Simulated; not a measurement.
# Gd₂O₃: which moments are parallel?

Gd₂O₃, trigonal, space group P3̄m1 (No. 164). Collinear spins, PBEsol+U. Red arrows stand for moments up, blue ones for moments down; the arrows' direction in space is only a way to draw them. Other atoms are drawn small. Thin lines mark a cell that repeats in the calculation.

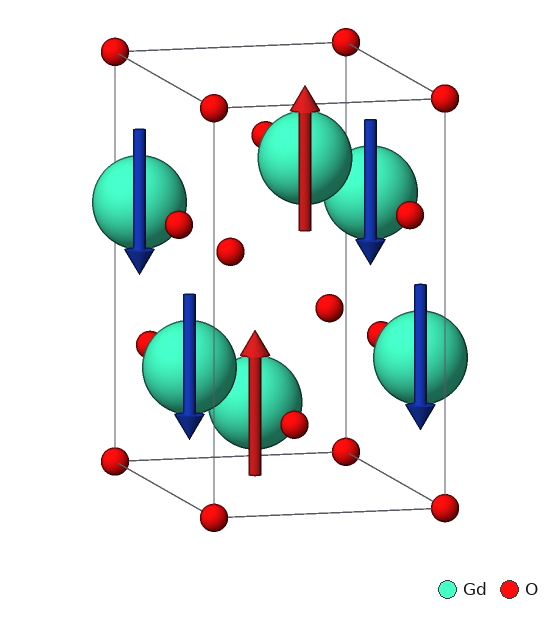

The Gd atoms carry 6.83 μB each, as the program attributes them to the atoms. Counted once each, as many moments point up as down, so the order is antiferromagnetic; the picture shows some atoms more than once. Seen from any one Gd atom, of the 3 Gd at 3.63 Å, 1 is parallel and 2 antiparallel; of the 3 Gd at 3.67 Å, 1 is parallel and 2 antiparallel; of the 6 Gd at 3.73 Å, 2 are parallel and 4 antiparallel. Whether this order is the lowest in energy takes runs of other orders to tell.

The run (SCF, PBEsol+U, spin-polarised, Gd2O3, 10 atoms, k-mesh 8×4×6, cutoff 420 eV) took 29 s on 4 threads of Arm Neoverse V2, shared host.
